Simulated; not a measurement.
# TaN: geometry relaxation (part 1 of 2)

The run: geometry relaxation of TaN (P-6m2, 2 atoms in the cell). Method and program: DFT, PBEsol, plane waves, PAW, Ueff = 4 eV on Ta d, no spin polarisation.

The structure derives from an entry of the Crystallography Open Database. Figures and captions count atoms from 1; the log counts them from 0 in places.

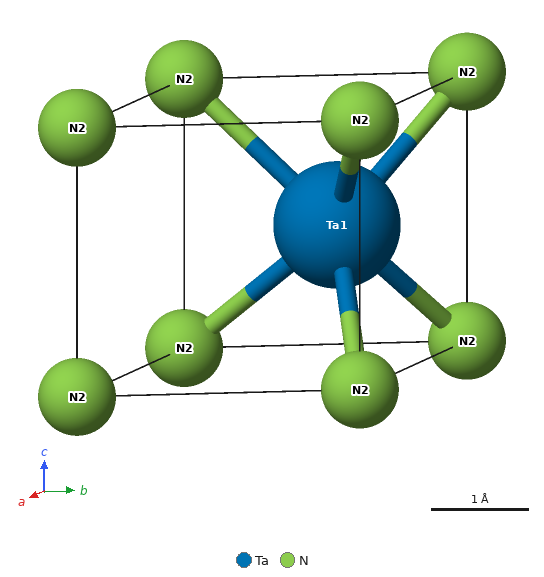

The structure as given in the input (ball-and-stick view of the cell of the calculation, seen slightly off an axis; atoms are numbered from 1 in the order of the input). Near neighbours in the crystal (not all of them lie inside the picture): Ta has 6 N at 2.23 Å and 8 Ta at 2.84 to 2.97 Å; N has 6 Ta at 2.23 Å.

The input
```yaml
crystal:
  lattice:
    - [2.9678488804, 0.0, 0.0]
    - [-1.4839244402, 2.570232525, 0.0]
    - [0.0, 0.0, 2.8448910939]
  atoms:
    - { symbol: Ta, position: [0.3333333333, 0.6666666667, 0.5] }
    - { symbol: "N", position: [0.0, 0.0, 0.0] }
basis:
  ecutwfc: 420
kpoints:
  mp_grid: { grid: [24, 24, 18] }
hamiltonian:
  xc: pbesol
  hubbard: { sites: [{ species: Ta, l: d, u_eff: 4.0 }], double_counting: fll }
scf:
  occupations: { method: cold, width: 0.025 }
output:
  forces: true
  eigenvalues: true
  stress: true
relax:
  adjacent_minimum: "off"
  f_tol: 0.05
  max_steps: 40
  cell: { stress_tol: 0.015, fix: [a, b, gamma] }
  max_displacement: 0.3
```

Hardware: 1 thread of Intel Xeon (Sapphire Rapids), 32 GiB of memory available, shared host.

Run as:
```bash
dft run input.yaml --threads 1 --pin off --max-ram 2560MiB --backend cpu --events-out ev --progress --plain --runs-dir out
```

The program's output
```
Ta: projections on atomic orbitals take those of the free atom [Kr 4d10 4f14] 5s2 5p6 5d3 6s2, of charge +0.00 (hamiltonian.pseudopotentials.projection_atoms); the dataset's partial waves leave at most 6.0e-5 of an orbital's norm unspanned inside its sphere
N: projections on atomic orbitals take those of the free atom [He] 2s2 2p3, of charge +0.00 (hamiltonian.pseudopotentials.projection_atoms); the dataset's partial waves leave at most 9.3e-9 of an orbital's norm unspanned inside its sphere
Engine: dft, x86_64-unknown-linux-gnu
Pseudopotentials: kind: paw
Pseudopotential: Ta, paw, valence charge 13, recommended cutoff 420 eV (normal), Ta.paw
Pseudopotential: N, paw, valence charge 5, recommended cutoff 420 eV (normal), N.paw
Functional definition: PBEsol
  exchange = pbesol_x
  correlation = pbesol_c
Crystal: 2 atoms, lattice volume = 21.701 Å³
Basis set: ecut = 420 eV, 405 PW (Γ), exchange–correlation on 40×40×40 points (8 copies of the dense FFT grid, shifted against one another)
Bands: 13, of which v1, the nominal top of the filled ones, is band 9 counted from 1 (8 counted from 0)
Symmetry: 12 space group operations
Space group: P-6m2 (ITA 187), of the structure as read, at distance tolerance 2.8e-5 Å
k-points: 610 of 10368 (time reversal used)
Non-local potential: Ta, projectors of the file, l = 0: 3, l = 1: 2, l = 2: 2, l = 3: 1
Non-local potential: N, projectors of the file, l = 0: 2, l = 1: 2, l = 2: 1
PAW form: soft (Blöchl's): semilocal exchange-correlation on the pseudo side does not see the compensation charge
PAW frozen core: Ta, regenerated for the run's functional, and the local potential with it (the file was generated under x = pbe(κ = 0.804, μ = 0.2195149727645171), c = pbe(β = 0.06672455060314922))
PAW frozen core: N, regenerated for the run's functional, and the local potential with it (the file was generated under x = pbe(κ = 0.804, μ = 0.2195149727645171), c = pbe(β = 0.06672455060314922))
PAW one-centre angular grid: Ta, 590 points (default); XC on 64 Gauss nodes
PAW one-centre angular grid: N, 110 points (default); XC on 64 Gauss nodes
Initial density: superposition of atomic densities (chi_scale 0.1, normalization cell, long waves kept (reshape's long-wave potential 0.00 eV rms))
Initial wavefunctions: pseudopotential atomic-orbital guess
Functional: x = pbesol(κ = 0.804, μ = 0.12345679012345678), c = pbesol(β = 0.046)
iter 1 solved again at ethr=2.88e-3 eV; its pass at ethr=3.10e-3 eV (dr2=5.19e-1 eV) is discarded
SCF iter   1: F=—  HF=-10182.891679 eV  |F-HF|=—  |Δ(HF+E_count)|=         —  Δρ=5.66e-2  dr2=5.20e-1  ethr=2.88e-3  ⟨swp⟩=1.0  Hψ=52950  notcnv=0
preconditioner: auto → none  [insulator: Δε(μ)=0.027 eV  Ē_g=11.418 eV  σ=0.025 eV  W_gap=0.69  n_scr=8 (ndim 8)  ℏωp=25.2 eV  f_vac=0.000  D(μ)=0.08/eV (n_scr^D=0)  ε∞_Penn≈5.9]
SCF iter   2: F=—  HF=-10183.032322 eV  |F-HF|=—  |Δ(HF+E_count)|=   1.41e-1  S|Δr|=    0.00e0  Δρ=4.16e-2  dr2=2.65e-1  ethr=2.88e-3  ⟨swp⟩=2.1  Hψ=13408  notcnv=0
SCF iter   3: F=—  HF=-10183.061881 eV  |F-HF|=—  |Δ(HF+E_count)|=   2.96e-2  S|Δr|=    0.00e0  Δρ=1.91e-2  dr2=7.12e-2  ethr=1.47e-3  ⟨swp⟩=2.4  Hψ=17169  notcnv=0  defer=1
SCF iter   4: F=—  HF=-10183.076916 eV  |F-HF|=—  |Δ(HF+E_count)|=   1.50e-2  S|Δr|=    0.00e0  Δρ=2.33e-3  dr2=7.83e-4  ethr=3.96e-4  ⟨swp⟩=2.1  Hψ=12947  notcnv=0  defer=2
SCF iter   5: F=—  HF=-10183.077522 eV  |F-HF|=—  |Δ(HF+E_count)|=   6.06e-4  S|Δr|=    0.00e0  Δρ=5.57e-4  dr2=2.71e-5  ethr=4.35e-6  ⟨swp⟩=2.6  Hψ=17061  notcnv=0  defer=1
SCF iter   6: F=—  HF=-10183.077569 eV  |F-HF|=—  |Δ(HF+E_count)|=   4.76e-5  S|Δr|=    0.00e0  Δρ=7.18e-5  dr2=7.00e-7  ethr=1.50e-7  ⟨swp⟩=2.2  Hψ=12588  notcnv=0  defer=1
SCF iter   7: F=-10183.077570 eV  HF=-10183.077570 eV  |F-HF|=4.45e-8  |Δ(HF+E_count)|=   4.75e-7  S|Δr|=    0.00e0  Δρ=1.90e-5  dr2=9.89e-8  ethr=5.56e-10  ⟨swp⟩=6.9  Hψ=40085  notcnv=0
SCF 1 converged in 7 iterations: F = -10183.077570 eV  dr2 = 9.89e-8
  greatest PAW one-centre occupation: 1.000 electrons in one spin orbital (limit 2), on the Ta atom at site 0 (counted from 0), in its partial waves of l = 0
relax step   1: F+E_penalty+E_count = -10183.07756958 eV  Δ(F+E_penalty+E_count) = +0.000e0 eV  max|allowed force component| = 3.701e-17 eV/Å  Δτ_max = 0.0000 Å  P = -2.749 GPa  Ω = 21.701 Å³  fix = [a, b, gamma]  reactions: a -7.055, b -7.055 GPa  (7 SCF iters, dr2 threshold 1.00e-7 eV, accepted)
Crystal: 2 atoms, lattice volume = 21.980 Å³
Initial density: handed on by an earlier stage of this run
Initial wavefunctions: those handed on with the density
iter 1 solved again at ethr=8.19e-6 eV; its pass at ethr=3.10e-3 eV (dr2=1.47e-3 eV) is discarded
SCF iter   1: F=—  HF=-10183.077846 eV  |F-HF|=—  |Δ(HF+E_count)|=         —  Δρ=2.68e-3  dr2=1.46e-3  ethr=8.19e-6  ⟨swp⟩=1.9  Hψ=50565  notcnv=0
preconditioner: auto → none  [insulator: Δε(μ)=0.043 eV  Ē_g=10.997 eV  σ=0.025 eV  W_gap=0.68  n_scr=8 (ndim 8)  ℏωp=25.0 eV  f_vac=0.000  D(μ)=0.06/eV (n_scr^D=0)  ε∞_Penn≈6.2]
SCF iter   2: F=—  HF=-10183.077585 eV  |F-HF|=—  |Δ(HF+E_count)|=   2.61e-4  S|Δr|=    0.00e0  Δρ=1.36e-3  dr2=3.94e-4  ethr=8.11e-6  ⟨swp⟩=2.0  Hψ=13270  notcnv=0
SCF iter   3: F=—  HF=-10183.077560 eV  |F-HF|=—  |Δ(HF+E_count)|=   2.52e-5  S|Δr|=    0.00e0  Δρ=7.59e-4  dr2=1.19e-4  ethr=2.19e-6  ⟨swp⟩=2.0  Hψ=10953  notcnv=0
SCF iter   4: F=—  HF=-10183.077548 eV  |F-HF|=—  |Δ(HF+E_count)|=   1.24e-5  S|Δr|=    0.00e0  Δρ=1.38e-4  dr2=1.75e-6  ethr=6.64e-7  ⟨swp⟩=2.0  Hψ=10353  notcnv=0
SCF iter   5: F=-10183.077551 eV  HF=-10183.077551 eV  |F-HF|=5.69e-8  |Δ(HF+E_count)|=   3.66e-6  S|Δr|=    0.00e0  Δρ=1.48e-5  dr2=2.21e-8  ethr=1.11e-9  ⟨swp⟩=6.5  Hψ=39381  notcnv=0
SCF 2 converged in 5 iterations: F = -10183.077551 eV  dr2 = 2.21e-8
relax step   2: F+E_penalty+E_count = -10183.07755131 eV  Δ(F+E_penalty+E_count) = +1.826e-5 eV  max|allowed force component| = 4.626e-17 eV/Å  Δτ_max = 0.0000 Å  P = -7.459 GPa  Ω = 21.980 Å³  energy of the carried Pulay correction = -7.964e-4 eV  fix = [a, b, gamma]  reactions: a -8.771, b -8.771 GPa  (5 SCF iters, dr2 threshold 2.00e-7 eV, accepted)
Crystal: 2 atoms, lattice volume = 21.854 Å³
iter 1 solved again at ethr=1.43e-6 eV; its pass at ethr=3.10e-3 eV (dr2=2.57e-4 eV) is discarded
SCF iter   1: F=—  HF=-10183.079921 eV  |F-HF|=—  |Δ(HF+E_count)|=         —  Δρ=1.21e-3  dr2=2.90e-4  ethr=1.43e-6  ⟨swp⟩=2.0  Hψ=50824  notcnv=0
preconditioner: auto → none  [insulator: Δε(μ)=0.043 eV  Ē_g=11.061 eV  σ=0.025 eV  W_gap=0.68  n_scr=8 (ndim 8)  ℏωp=25.1 eV  f_vac=0.000  D(μ)=0.07/eV (n_scr^D=0)  ε∞_Penn≈6.2]
SCF iter   2: F=—  HF=-10183.079869 eV  |F-HF|=—  |Δ(HF+E_count)|=   5.14e-5  S|Δr|=    0.00e0  Δρ=6.07e-4  dr2=7.79e-5  ethr=1.43e-6  ⟨swp⟩=2.0  Hψ=10938  notcnv=0
SCF iter   3: F=—  HF=-10183.079863 eV  |F-HF|=—  |Δ(HF+E_count)|=   6.19e-6  S|Δr|=    0.00e0  Δρ=3.38e-4  dr2=2.34e-5  ethr=4.33e-7  ⟨swp⟩=2.0  Hψ=10936  notcnv=0
SCF iter   4: F=—  HF=-10183.079861 eV  |F-HF|=—  |Δ(HF+E_count)|=   2.42e-6  S|Δr|=    0.00e0  Δρ=6.07e-5  dr2=3.29e-7  ethr=1.30e-7  ⟨swp⟩=2.0  Hψ=10336  notcnv=0
SCF iter   5: F=-10183.079862 eV  HF=-10183.079862 eV  |F-HF|=1.08e-8  |Δ(HF+E_count)|=   7.30e-7  S|Δr|=    0.00e0  Δρ=6.76e-6  dr2=4.39e-9  ethr=1.11e-9  ⟨swp⟩=5.7  Hψ=37046  notcnv=0
SCF 3 converged in 5 iterations: F = -10183.079862 eV  dr2 = 4.39e-9
relax step   3: F+E_penalty+E_count = -10183.07986154 eV  Δ(F+E_penalty+E_count) = -2.310e-3 eV  max|allowed force component| = 1.203e-16 eV/Å  Δτ_max = 0.0000 Å  P = -5.380 GPa  Ω = 21.854 Å³  energy of the carried Pulay correction = -4.378e-4 eV  fix = [a, b, gamma]  reactions: a -8.021, b -8.021 GPa  (5 SCF iters, dr2 threshold 2.00e-7 eV, accepted)
Crystal: 2 atoms, lattice volume = 21.851 Å³
iter 1 solved again at ethr=7.68e-10 eV; its pass at ethr=3.10e-3 eV (dr2=1.38e-7 eV) is discarded
SCF iter   1: F=—  HF=-10183.079870 eV  |F-HF|=—  |Δ(HF+E_count)|=         —  Δρ=2.72e-5  dr2=1.53e-7  ethr=7.68e-10  ⟨swp⟩=2.0  Hψ=49155  notcnv=0
preconditioner: auto → none  [insulator: Δε(μ)=0.044 eV  Ē_g=11.062 eV  σ=0.025 eV  W_gap=0.69  n_scr=8 (ndim 8)  ℏωp=25.1 eV  f_vac=0.000  D(μ)=0.07/eV (n_scr^D=0)  ε∞_Penn≈6.2]
SCF iter   2: F=—  HF=-10183.079870 eV  |F-HF|=—  |Δ(HF+E_count)|=   9.88e-9  S|Δr|=    0.00e0  Δρ=1.31e-5  dr2=3.60e-8  ethr=7.68e-10  ⟨swp⟩=2.0  Hψ=10933  notcnv=0
SCF iter   3: F=-10183.079870 eV  HF=-10183.079870 eV  |F-HF|=1.31e-8  |Δ(HF+E_count)|=   8.91e-9  S|Δr|=    0.00e0  Δρ=9.77e-6  dr2=2.13e-8  ethr=1.37e-10  ⟨swp⟩=5.0  Hψ=26213  notcnv=0
SCF 4 converged in 3 iterations: F = -10183.079870 eV  dr2 = 2.13e-8
relax step   4: F+E_penalty+E_count = -10183.07986988 eV  Δ(F+E_penalty+E_count) = -8.344e-6 eV  max|allowed force component| = 3.701e-17 eV/Å  Δτ_max = 0.0000 Å  P = -5.336 GPa  Ω = 21.851 Å³  energy of the carried Pulay correction = -4.303e-4 eV  fix = [a, b, gamma]  reactions: a -8.005, b -8.005 GPa  (3 SCF iters, dr2 threshold 2.47e-8 eV, accepted)
Initial wavefunctions: pseudopotential atomic-orbital guess (no wavefunctions were taken with the density)
iter 1 solved again at ethr=9.79e-8 eV; its pass at ethr=3.10e-3 eV (dr2=1.76e-5 eV) is discarded
SCF iter   1: F=—  HF=-10183.080324 eV  |F-HF|=—  |Δ(HF+E_count)|=         —  Δρ=5.19e-5  dr2=1.26e-7  ethr=9.79e-8  ⟨swp⟩=3.0  Hψ=63511  notcnv=0
SCF iter   2: F=—  HF=-10183.080325 eV  |F-HF|=—  |Δ(HF+E_count)|=   7.02e-7  S|Δr|=    0.00e0  Δρ=2.69e-5  dr2=6.36e-8  ethr=6.99e-10  ⟨swp⟩=2.0  Hψ=11071  notcnv=0
SCF iter   3: F=—  HF=-10183.080325 eV  |F-HF|=—  |Δ(HF+E_count)|=   6.08e-9  S|Δr|=    0.00e0  Δρ=1.58e-5  dr2=8.76e-9  ethr=3.53e-10  ⟨swp⟩=2.0  Hψ=10419  notcnv=0
SCF iter   4: F=—  HF=-10183.080325 eV  |F-HF|=—  |Δ(HF+E_count)|=   9.40e-9  S|Δr|=    0.00e0  Δρ=6.05e-6  dr2=1.13e-9  ethr=4.87e-11  ⟨swp⟩=2.2  Hψ=10824  notcnv=0
SCF iter   5: F=—  HF=-10183.080325 eV  |F-HF|=—  |Δ(HF+E_count)|=   1.74e-9  S|Δr|=    0.00e0  Δρ=1.14e-6  dr2=4.23e-11  ethr=6.25e-12  ⟨swp⟩=2.0  Hψ=10452  notcnv=0
SCF iter   6: F=-10183.080325 eV  HF=-10183.080325 eV  |F-HF|=3.64e-12  |Δ(HF+E_count)|=  9.28e-11  S|Δr|=    0.00e0  Δρ=1.05e-7  dr2=7.51e-13  ethr=1.00e-12  ⟨swp⟩=4.9  Hψ=34958  notcnv=0
SCF 5 converged in 6 iterations: F = -10183.080325 eV  dr2 = 7.51e-13
relax step   5: F+E_penalty+E_count = -10183.08032454 eV  Δ(F+E_penalty+E_count) = -4.547e-4 eV  max|allowed force component| = 4.626e-17 eV/Å  Δτ_max = 0.0000 Å  P = -5.304 GPa  Ω = 21.851 Å³  fix = [a, b, gamma]  reactions: a -7.986, b -7.986 GPa  stress off target by 5.87e-2 GPa on what of the cell is left free  SCF on the basis re-selected at this cell (its energy is not comparable with the rows above)  (6 SCF iters)
basis re-selected at this cell: Δ(F+E_penalty+E_count) = -4.547e-4 eV, ΔP = +0.032 GPa vs the last step (what re-selecting the basis moved, of the pressure what is left beyond the Pulay correction that the steps carried, after the strain that the cell walked since its last selection, with what the two solves' SCF thresholds leave and, on support functions, any second-order correction that the steps lacked; it is no measure of the basis error at this ecutwfc). This SCF's stress stands 5.87e-2 GPa from its target on what of the cell is left free (relax.cell.stress_tol is 1.50e-2 GPa) and its largest allowed force component is 4.63e-17 eV/Å (relax.f_tol is 5.00e-2 eV/Å): not within both, so this SCF does not close the relaxation
Crystal: 2 atoms, lattice volume = 21.853 Å³
iter 1 solved again at ethr=2.19e-10 eV; its pass at ethr=3.10e-3 eV (dr2=3.94e-8 eV) is discarded
```

Run time: the run behind this (2 atoms in its input) took 2.2 min on one thread of Intel Xeon Platinum 8488C (Sapphire Rapids). The machine was shared with other jobs. The program was a development build.
